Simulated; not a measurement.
# Electron bands of ScPt₃

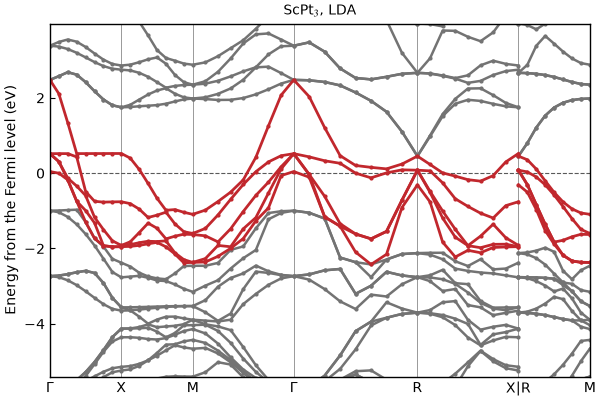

ScPt₃, cubic, space group Pm3̄m (No. 221), with a = 3.958 Å. These bands were computed with LDA (a plane-wave cutoff of 420 eV and 8 × 8 × 8 k-points). Dots are the computed points. Zero is the Fermi level.

Five bands cross the Fermi level on these lines, so there is no gap. The lowest of them runs from −2.42 eV between R and Γ (about 38 % of the way from R) to 0.04 eV at Γ. Another, higher up, runs from −2.37 eV at M to 0.52 eV at Γ. Spin–orbit coupling is left out; with Pt in the crystal it would split and shift some of these bands, gaps included.

Run time: 10 s on 2 threads of Arm Neoverse V2, shared host (SCF, states at listed k-points, bands and DOS, LDA, ScPt3, 4 atoms, k-mesh 8×8×8, cutoff 420 eV, dense mesh 12×12×12).
